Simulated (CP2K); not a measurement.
# H2O (water): SCAN-D3(0)/IGLO-II (lebedev grid 302, ngrids 4, radial grid 75)

Aim: the energy difference between two shapes of H2O (water) at SCAN-D3(0)/IGLO-II (lebedev grid 302, ngrids 4, radial grid 75), from 2 runs. 

The calculation is run with CP2K 2026.2.

**Experimental background.**

The water molecule has been measured as vapour, isolated in solid neon, and enclosed singly in $\mathrm{C_{60}}$, where the cage alters its properties.

Infrared absorption of solid $\mathrm{H_2O@C_{60}}$ at 5 K puts the bending fundamental $\nu_2$ at $1569.2\ \mathrm{cm^{-1}}$ for ortho and $1571.0\ \mathrm{cm^{-1}}$ for para water, and the symmetric stretch $\nu_1$ at $3573.2$ and $3573.7\ \mathrm{cm^{-1}}$ respectively [2]. The antisymmetric stretch $\nu_3$, an average of two rovibrational lines, is $3659.6\ \mathrm{cm^{-1}}$ [2]. Combination bands lie at $5205.2$ ($\nu_2+\nu_3$), $6716.6$ ($2\nu_2+\nu_3$, 10 K) and $7065.8\ \mathrm{cm^{-1}}$ ($\nu_1+\nu_3$) [2]. The overtones $2\nu_2$, $3105.5\ \mathrm{cm^{-1}}$ at 10 K, and $2\nu_1$, $7027.0\ \mathrm{cm^{-1}}$, are estimates from para lines less their rotational energy [2]. Relative to free water, the cage lowers the bend and its overtone by 1.6% and the other frequencies by about 2.4% [2]. In solid neon at 6.5 K, a water band in the bending region appears at $1595.9\ \mathrm{cm^{-1}}$ [3]. Anharmonicity places the fundamentals of free water below its harmonic wavenumbers, by roughly $180\ \mathrm{cm^{-1}}$ for the stretches and $50\ \mathrm{cm^{-1}}$ for the bend, and the cage shift is additional.

The caged molecule also absorbs at $110\ \mathrm{cm^{-1}}$ through quantised motion of its centre of mass [2]. Fitted ground-state rotational constants, which absorb translation–rotation coupling, are $A=24.15\pm0.17$, $B=15.3\pm0.8$ and $C=8.48\pm0.07\ \mathrm{cm^{-1}}$ [2]. The dipole moment is $0.50\pm0.05$ D from infrared intensities, against $0.51\pm0.05$ D from earlier dielectric measurements [2]. Both are about a quarter of the free-molecule value, a reduction ascribed to the opposing dipole induced in the cage [2].

For $\mathrm{H_2{}^{17}O}$ vapour at 0.1–0.3 Pa, Lamb-dip spectroscopy gives $216698971.73\pm0.02$ MHz for the $1_{11}\leftarrow0_{00}$ line of the $(200)\leftarrow(000)$ overtone, with hyperfine structure removed [4]. This is a single rovibrational line, not the band origin. The $^{17}\mathrm{O}$ quadrupole coupling constants in the excited (200) state are $\chi_{aa}=-8.86\pm0.09$ and $\chi_{bb}=-1.86\pm0.14$ MHz, with $3\sigma$ uncertainties [4].

Electron impact gives an appearance energy of $12.6\pm0.5$ eV for $\mathrm{H_2O^+}$, measured on residual water from a copper carboxylate sample [5]. Emission from excited $\mathrm{H_2O^+}$ in high bending levels begins at $15.8\pm0.3$ eV, compared with an earlier $15.0\pm0.5$ eV [1]; these are not lowest ionisation energies.

Dissociation to $\mathrm{OH}(A\,^2\Sigma^+)$ has an emission threshold of $9.4\pm0.3$ eV, just above the thermochemical minimum, while an earlier measurement gave $9.0\pm0.3$ eV [1]. The two agree within their uncertainties. Balmer-$\alpha$ emission from the hydrogen fragment starts at $17.74\pm0.3$ eV, and emission from $\mathrm{OH^+}(A\,^3\Pi)$ at about $23.0\pm0.3$ eV [1]. The latter exceeds its thermochemical minimum by more than 1 eV, so it is better read as an onset of detectable emission than as a reaction energy.

Sources

[1] "Diagnostics of collisions between electrons and water molecules in near-ultraviolet and visible wavelengths" (2019, arXiv:1909.08878)
[2] "Infrared spectroscopy of endohedral water in C$_{60}$" (2021, arXiv:2102.06389)
[3] "Separate silicate and carbonaceous solids formed from mixed atomic and molecular species diffusing in neon ice" (2020, arXiv:2002.10728)
[4] "Hyperfine-Resolved Near-Infrared Spectra of H217O" (2021, doi:10.1021/acs.jpca.1c05681)
[5] "Electron interaction with copper(II) carboxylate compounds" (2018, doi:10.3762/bjnano.9.38)

This is context; the session makes no direct comparison.

### 1 The molecule

H2O: 3 atoms, total charge 0, spin state singlet. As SMILES, `O`. The shape is that of a PBE0-D4/def2-TZVP optimisation.

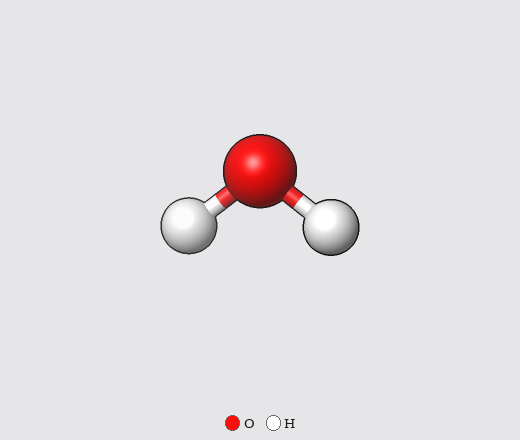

Viewed from a chosen angle; oxygen red, hydrogen white.

### 2 The charge distribution at SCAN-D3(0)/IGLO-II (lebedev grid 302, ngrids 4, radial grid 75)

File molecule.inp:

```
&GLOBAL
 PROJECT molecule
 RUN_TYPE ENERGY_FORCE
 PRINT_LEVEL MEDIUM
&END GLOBAL

&FORCE_EVAL
 METHOD Quickstep
 &DFT
  BASIS_SET_FILE_NAME EMSL_BASIS_SETS
  POTENTIAL_FILE_NAME POTENTIAL
  CHARGE 0
  MULTIPLICITY 1
  &QS
   METHOD GAPW
   EPS_DEFAULT 1.0E-10
  &END QS
  &MGRID
   CUTOFF 320
   REL_CUTOFF 50
   NGRIDS 4
  &END MGRID
  &POISSON
   PERIODIC NONE
   POISSON_SOLVER MT
   &MT
    ALPHA 7
    REL_CUTOFF 1.5
   &END MT
  &END POISSON
  &SCF
   SCF_GUESS ATOMIC
   EPS_SCF 1.0E-06
   MAX_SCF 50
   &OT ON
    MINIMIZER DIIS
    PRECONDITIONER FULL_ALL
   &END OT
   &OUTER_SCF
    EPS_SCF 1.0E-06
    MAX_SCF 10
   &END OUTER_SCF
  &END SCF
  &XC
   &XC_FUNCTIONAL
    &MGGA_X_SCAN
    &END MGGA_X_SCAN
    &MGGA_C_SCAN
    &END MGGA_C_SCAN
   &END XC_FUNCTIONAL
   &VDW_POTENTIAL
    POTENTIAL_TYPE PAIR_POTENTIAL
    &PAIR_POTENTIAL
     TYPE DFTD3
     PARAMETER_FILE_NAME dftd3.dat
     REFERENCE_FUNCTIONAL SCAN
     R_CUTOFF 15
    &END PAIR_POTENTIAL
   &END VDW_POTENTIAL
  &END XC
  &PRINT
   &MOMENTS
    PERIODIC F
    REFERENCE COM
    MAX_MOMENT 2
   &END MOMENTS
   &MO_CUBES
    NLUMO 5
    NHOMO -1
    WRITE_CUBE F
   &END MO_CUBES
   &LOWDIN ON
   &END LOWDIN
   &HIRSHFELD OFF
   &END HIRSHFELD
   &MO_MOLDEN ON
    NDIGITS 8
    NLUMO 5
   &END MO_MOLDEN
   &EEQ_CHARGES ON
   &END EEQ_CHARGES
  &END PRINT
 &END DFT
 &SUBSYS
  &CELL
   ABC [angstrom] 8 8.5 7.7
   PERIODIC NONE
  &END CELL
  &COORD
   O     -0.302700     0.200200    -0.140600
   H      0.466500     0.548400     0.315300
   H     -0.163800    -0.748600    -0.174700
  &END COORD
  &TOPOLOGY
   &CENTER_COORDINATES
   &END CENTER_COORDINATES
  &END TOPOLOGY
  &KIND O
   BASIS_SET IGLO-II
   POTENTIAL ALL
   LEBEDEV_GRID 302
   RADIAL_GRID 75
  &END KIND
  &KIND H
   BASIS_SET IGLO-II
   POTENTIAL ALL
   LEBEDEV_GRID 302
   RADIAL_GRID 75
  &END KIND
 &END SUBSYS
 &PRINT
  &FORCES ON
  &END FORCES
 &END PRINT
&END FORCE_EVAL
```

Run with:

```
$ OMP_NUM_THREADS=1 cp2k.psmp -i molecule.inp > molecule.out 2>&1
```

The program printed:

```text
CP2K| version string:                                       CP2K version 2026.2
[...]
 GLOBAL| Method name                                                        CP2K
[...]
 GLOBAL| Run type                                                   ENERGY_FORCE
[...]
 DFT| Spin restricted Kohn-Sham (RKS) calculation                            RKS
 DFT| Multiplicity                                                             1
[...]
 DFT| Charge                                                                   0
[...]
 FUNCTIONAL| MGGA_X_SCAN:
[...]
 FUNCTIONAL| MGGA_C_SCAN:
[...]
 QS| Method:                                                                GAPW
[...]
 QS| Density cutoff [a.u.]:                                                160.0
[...]
 QS| Relative density cutoff [a.u.]:                                        25.0
[...]
                             - Atoms:                                          3
[...]
                             - Spherical basis functions:                     34
[...]
 Number of electrons:                                                         10
[...]
     1 OT DIIS     0.15E+00    0.8     0.44651434       -72.5684543703 -7.26E+01
[...]
    19 OT DIIS     0.15E+00    0.7     0.00000081       -76.4176097937 -5.51E-10
  *** SCF run converged in    19 steps ***
[...]
  Overlap energy of the core charge distribution:               0.00000010778700
  Self energy of the core charge distribution:                -75.73106814560732
  Core Hamiltonian energy:                                     -5.31074626639660
  Hartree energy:                                              20.88798224922602
  Exchange-correlation energy:                                 -4.06426156028301
  Dispersion energy:                                           -0.00000012647461
[...]
 WARNING : did not converge in ot_eigensolver
 number of iterations          299  exceeded maximum
 current gradient / target gradient   4.9579041247660774E-004  /    1.0000000000000001E-005
[...]
                     Mulliken Population Analysis
 #  Atom  Element  Kind  Atomic population                           Net charge
       1     O        1          8.546199                             -0.546199
       2     H        2          0.726846                              0.273154
       3     H        2          0.726955                              0.273045
 # Total charge                             10.000000                  0.000000
[...]
  Dipole moment [Debye]
    X=  0.1581156E+01 Y= -0.1046323E+01 Z=  0.7402403E+00  Total=      2.0353876
  Quadrupole moment [Debye*Angstrom]
[...]
 WARNING : did not converge in ot_eigensolver
 number of iterations          299  exceeded maximum
 current gradient / target gradient   4.9579207995712881E-004  /    1.0000000000000001E-005
[...]
 HOMO - LUMO gap [eV] :    8.513715
 ENERGY| Total FORCE_EVAL ( QS ) energy [hartree]            -76.417609793698901
 FORCES| Atomic forces [hartree/bohr]
 FORCES|   Atom     x               y               z               |f|
 FORCES|      1 -4.71782028E-03  1.06546739E-03 -8.47902503E-03   9.76150165E-03
 FORCES|      2  3.84985847E-03  1.67538384E-04  1.80768322E-03   4.25643019E-03
 FORCES|      3  1.72483176E-03 -3.71682991E-03  4.80459564E-05   4.09782596E-03
 FORCES| Sum     8.56869950E-04 -2.48382413E-03 -6.62329586E-03
 FORCES| Total atomic force                                       7.12542325E-03
[...]
```

Wall time 17 s (1 thread of Arm Neoverse V2, shared host); peak memory 0.51 GiB.

Atomic charges (e):

```csv
atom,Mulliken,Löwdin
O1,-0.546,-0.064
H2,+0.273,+0.032
H3,+0.273,+0.032
```

### 3 The distorted shape

File mol.inp:

```
&GLOBAL
  PROJECT mol
  RUN_TYPE ENERGY_FORCE
  PRINT_LEVEL MEDIUM
&END

&FORCE_EVAL
  METHOD QUICKSTEP
  &DFT
    BASIS_SET_FILE_NAME EMSL_BASIS_SETS
    POTENTIAL_FILE_NAME POTENTIAL
    &QS
      METHOD GAPW
      EPS_DEFAULT 1.0E-10
    &END
    &MGRID
      CUTOFF 320
      REL_CUTOFF 50
      NGRIDS 4
    &END
    &POISSON
      PERIODIC NONE
      POISSON_SOLVER MT
      &MT
        ALPHA 7
        REL_CUTOFF 1.5
      &END
    &END
    &SCF
      SCF_GUESS ATOMIC
      EPS_SCF 1.0E-06
      MAX_SCF 50
      &OT
        MINIMIZER DIIS
        PRECONDITIONER FULL_ALL
      &END
      &OUTER_SCF
        EPS_SCF 1.0E-06
        MAX_SCF 10
      &END
    &END
    &XC
      &XC_FUNCTIONAL
        &MGGA_X_SCAN
        &END
        &MGGA_C_SCAN
        &END
      &END
      &VDW_POTENTIAL
        POTENTIAL_TYPE PAIR_POTENTIAL
        &PAIR_POTENTIAL
          TYPE DFTD3
          PARAMETER_FILE_NAME dftd3.dat
          REFERENCE_FUNCTIONAL SCAN
          R_CUTOFF 15
        &END
      &END
    &END
    &PRINT
      &MOMENTS
        PERIODIC F
        REFERENCE COM
        MAX_MOMENT 2
      &END
      &MO_CUBES
        NLUMO 5
        NHOMO -1
        WRITE_CUBE F
      &END
      &LOWDIN ON
      &END
      &HIRSHFELD OFF
      &END
      &MO_MOLDEN ON
        NDIGITS 8
        NLUMO 5
      &END
      &EEQ_CHARGES ON
      &END
    &END
  &END
  &SUBSYS
    &CELL
      ABC 8 8.6 7.8
      PERIODIC NONE
    &END
    &COORD
      O     -0.228872     0.182787    -0.167504
      H      0.478398     0.619208     0.367699
      H     -0.314515    -0.735210    -0.212454
    &END
    &TOPOLOGY
      &CENTER_COORDINATES
      &END
    &END
    &KIND O
      BASIS_SET IGLO-II
      POTENTIAL ALL
      LEBEDEV_GRID 302
      RADIAL_GRID 75
    &END
    &KIND H
      BASIS_SET IGLO-II
      POTENTIAL ALL
      LEBEDEV_GRID 302
      RADIAL_GRID 75
    &END
  &END
  &PRINT
    &FORCES ON
    &END
  &END
&END
```

Run with:

```
$ OMP_NUM_THREADS=1 cp2k.psmp mol.inp > mol.out
```

The program printed:

```text
CP2K| version string:                                       CP2K version 2026.2
[...]
 GLOBAL| Method name                                                        CP2K
[...]
 GLOBAL| Run type                                                   ENERGY_FORCE
[...]
 DFT| Spin restricted Kohn-Sham (RKS) calculation                            RKS
 DFT| Multiplicity                                                             1
[...]
 DFT| Charge                                                                   0
[...]
 FUNCTIONAL| MGGA_X_SCAN:
[...]
 FUNCTIONAL| MGGA_C_SCAN:
[...]
 QS| Method:                                                                GAPW
[...]
 QS| Density cutoff [a.u.]:                                                160.0
[...]
 QS| Relative density cutoff [a.u.]:                                        25.0
[...]
                             - Atoms:                                          3
[...]
                             - Spherical basis functions:                     34
[...]
 Number of electrons:                                                         10
[...]
     1 OT DIIS     0.15E+00    0.8     0.67330954       -68.4501601814 -6.85E+01
[...]
    28 OT SD       0.15E+00    0.7     0.00000093       -76.4085517803 -3.36E-09
  *** SCF run converged in    28 steps ***
[...]
  Overlap energy of the core charge distribution:               0.00000021363453
  Self energy of the core charge distribution:                -75.73106814560732
  Core Hamiltonian energy:                                     -5.28476740007974
  Hartree energy:                                              20.85744525398107
  Exchange-correlation energy:                                 -4.06012726416451
  Dispersion energy:                                           -0.00000025670859
[...]
 WARNING : did not converge in ot_eigensolver
 number of iterations          299  exceeded maximum
 current gradient / target gradient   2.0151814606284818E-004  /    1.0000000000000001E-005
[...]
                     Mulliken Population Analysis
 #  Atom  Element  Kind  Atomic population                           Net charge
       1     O        1          8.591074                             -0.591074
       2     H        2          0.708397                              0.291603
       3     H        2          0.700529                              0.299471
 # Total charge                             10.000000                 -0.000000
[...]
  Dipole moment [Debye]
    X=  0.1154260E+01 Y= -0.9468661E+00 Z=  0.9097981E+00  Total=      1.7483146
  Quadrupole moment [Debye*Angstrom]
[...]
 WARNING : did not converge in ot_eigensolver
 number of iterations          299  exceeded maximum
 current gradient / target gradient   2.0149521774539576E-004  /    1.0000000000000001E-005
[...]
 HOMO - LUMO gap [eV] :    8.453238
 ENERGY| Total FORCE_EVAL ( QS ) energy [hartree]            -76.408551786507630
 FORCES| Atomic forces [hartree/bohr]
 FORCES|   Atom     x               y               z               |f|
 FORCES|      1 -7.12079161E-04  7.65880016E-02  1.51435417E-03   7.66062811E-02
 FORCES|      2 -1.58851826E-02 -3.42816655E-02 -1.16296458E-02   3.95325217E-02
 FORCES|      3  1.48461281E-02 -4.12330298E-02  1.25712764E-02   4.55917455E-02
 FORCES| Sum    -1.75113360E-03  1.07330633E-03  2.45598481E-03
 FORCES| Total atomic force                                       3.20161158E-03
[...]
```

Run time: 2.1 min. Hardware: 1 thread of Arm Neoverse V2, shared host; peak memory 0.52 GiB.

Atomic charges (e):

```csv
atom,Mulliken,Löwdin
O1,-0.591,-0.064
H2,+0.292,+0.059
H3,+0.299,+0.005
```

### 4 Results

At SCAN-D3(0)/IGLO-II (lebedev grid 302, ngrids 4, radial grid 75):

| quantity | value |
| --- | --- |
| first shape: total energy | -76.41761 Eh |
| first shape: dipole moment | 2.04 D |
| first shape: HOMO energy | -7.17 eV |
| first shape: LUMO energy | 1.34 eV |
| first shape: HOMO–LUMO gap | 8.51 eV |
| first shape: dispersion energy | 0.00 kJ/mol |
| distorted shape: total energy | -76.40855 Eh |
| distorted shape: dipole moment | 1.75 D |
| distorted shape: HOMO energy | -7.05 eV |
| distorted shape: LUMO energy | 1.40 eV |
| distorted shape: HOMO–LUMO gap | 8.45 eV |
| distorted shape: dispersion energy | 0.00 kJ/mol |
| distorted shape: largest force on an atom | 3.939 eV/Å |
| energy change with the atoms displaced | 0.246 eV |

What this shows: With the atoms displaced the energy rises by 0.25 eV (23.8 kJ/mol). The first shape isn't relaxed at this level, so the change isn't measured from a minimum.
